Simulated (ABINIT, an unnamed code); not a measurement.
## Re (Rhenium): vibrational entropy S against temperature, fitted and tested on a withheld row

System: Re (Rhenium), 2 Re in the cell, space group P6_3/mmc. Cell as run: a = 2.735, b = 2.735, c = 4.419 Å, angles 90.0, 90.0, 120.0°, 2 atoms.

Method: DFT LDA, scalar-relativistic, plane waves, PseudoDojo norm-conserving pseudopotentials (ABINIT 10.8.3). Settings shared by all rows: cutoff 30 Ha, 12×12×6 k-mesh, nonlocal form Legendre, Gaussian occupations, smearing width 0.01 Ha, 3×3×2 q-mesh, DOS mesh 19×19×10. The base run prints -0.57 GPa, mostly the error of a finite basis; the relaxation, with a smoothed and higher cutoff, had brought the cell to rest. These are harmonic frequencies at zero temperature: anharmonic shifts and linewidths and thermal expansion are left out. Spin-orbit coupling is left out, which can matter for the heavy elements here. Electron-phonon sums were run after this but are left out, since no second program bore their λ out within 30 %; a λ that a log prints is not taken as a result. The q mesh stands for a supercell only 8.2 Å across, so branches between the solved wavevectors are rough. The cutoff lies under the value recommended for these files.

Harmonic thermodynamic functions per atom, summed over the density of states scaled to three modes an atom; melting is ignored.

Computed values, one withheld:

```
temperature (K)  vibrational entropy S (J/mol-atom/K)
              0                                  0.00
             50                                  3.15
            100                                 12.32
            200                                 26.70
            300                                 36.21
            400                                 43.17
            500                                     ?
            600                                 53.13
            700                                 56.94
            800                                 60.25
            900                                 63.17
           1000                                 65.79
```

**Question.** What vibrational entropy S should the row at temperature = 500 K hold? Fit a suitable law to the other rows.

**Law.** At high temperature the harmonic entropy is S = 3R [ln(T/θ₀) + 1] + b/T², with kθ₀ the geometric mean of ħω, so S − 3R ln T is a straight line in 1/T² (3R = 24.943 J/(mol K), T in K). Only rows from 300 K up are used. In symbols, S − 3R ln T = c0 + c1 (10⁴/T²), with vibrational entropy S in J/mol-atom/K.

**Fit.** Least squares on 7 rows: the means are 0.0371096 for 10⁴/T² and -106.392 for S − 3R ln T; the sums about the means are Sxx = 0.00829651 and Sxy = 0.0370668. So c1 = Sxy/Sxx = 4.4678 and c0 = -106.392 − c1 × 0.0371096 = -106.557.

```
temperature (K)    10⁴/T²  S − 3R ln T  computed     fit  computed − fit
            300   0.11111    -106.0617     36.21  36.211          -0.001
            400    0.0625    -106.2775     43.17  43.170           0.000
            600  0.027778    -106.4312     53.13  53.128           0.002
            700  0.020408    -106.4662     56.94  56.940           0.000
            800  0.015625    -106.4869     60.25  60.250           0.000
            900  0.012346    -106.5049     63.17  63.173          -0.003
           1000      0.01    -106.5129     65.79  65.791          -0.001
```

The intercept is 3R (1 − ln θ₀), so θ₀ = exp(1 − c0/3R) = 195 K, or 135 cm⁻¹.

**Prediction.** At temperature = 500 K, 10⁴/T² = 0.04, the fit gives S − 3R ln T = -106.3783, so the law predicts 48.635 J/mol-atom/K. The computed value is 48.63 J/mol-atom/K, within one unit of its last digit of the prediction. The row lies between fitted rows, so this is an interpolation.

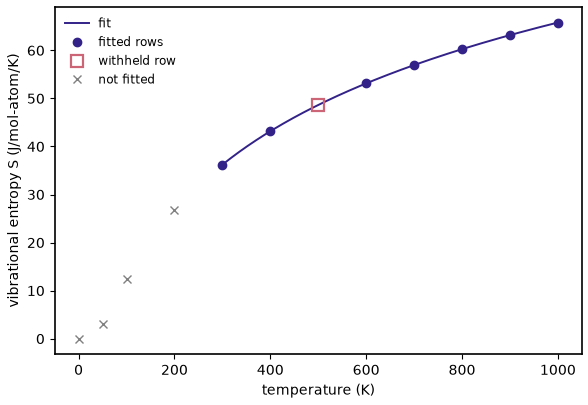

The rows, the fitted law and the withheld row.

Measured cost of this study's runs, whether or not they are used above (ABINIT, LDA, Re, 2 atoms, k-mesh 12×12×6, cutoff 30 Ha), on shared hosts:

| run | q-mesh | hardware | wall time |
| --- | --- | --- | --- |
| single point | – | 16 MPI ranks of Arm Neoverse V1 | 9.1 s |
| phonons by linear response | 3×3×2 | 16 MPI ranks of Arm Neoverse V1 | 14 min |
| phonon density of states | 3×3×2 | 1 thread of Arm Neoverse V1 | 0.63 s |

Each time is that of one step. Some steps read the files of earlier runs, which need not all be listed here.

[Host names and launcher messages were left out of these logs when they were recorded.]

[Logs are printed without paths, hosts, clocks, repeated set-up lines and the standing remarks that a program may print on its own settings, such as how far it seeks lower states.]

[Hosts, paths, dates, database ids (printed as entryN), source tags and the programs' standing remarks are cut or masked in the printed files.]
